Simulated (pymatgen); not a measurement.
# Site occupancy in a powder pattern: Se for Te in BaAl₂Te₄

BaAl₂Te₄, tetragonal, space group P4/nbm (No. 125), with a = 8.516 Å and c = 6.713 Å. Kinematic patterns for neutrons of 2.52 Å, with 40 % of the Te atoms replaced at random by Se. Each pattern is scaled to its strongest line.

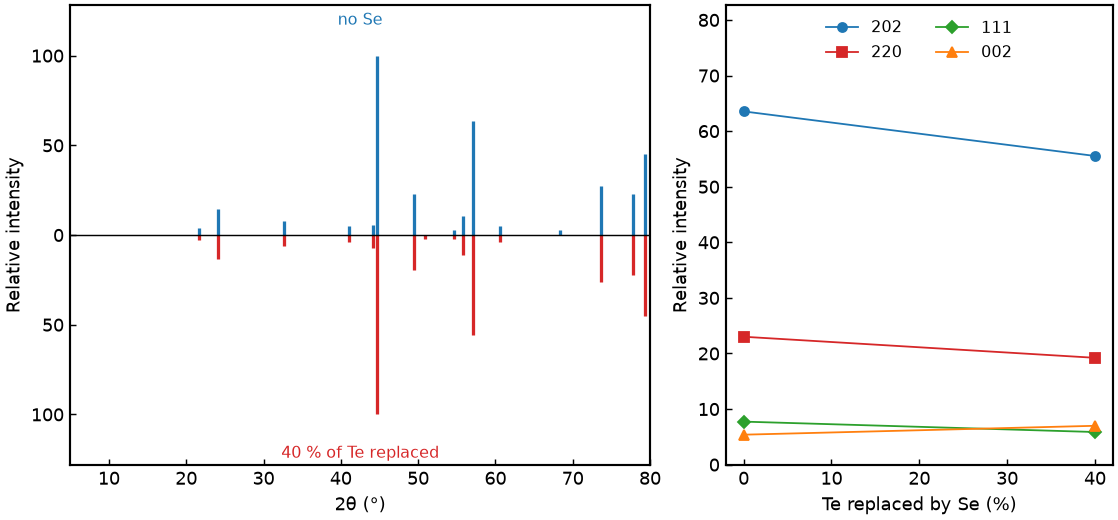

(202) at 57.11° changes most, from 64 % of the strongest line to 56 %. The cell was kept fixed, so the lines stay where they are; in a real solid solution the lattice constants would change too and shift them.

Values given without a source come from calculations.

Measured cost of the runs behind these results (pymatgen, neutron powder pattern, BaAl2Te4): 2 runs, 1.2 to 1.3 s each, on 1 thread of Arm Neoverse V2, shared host.
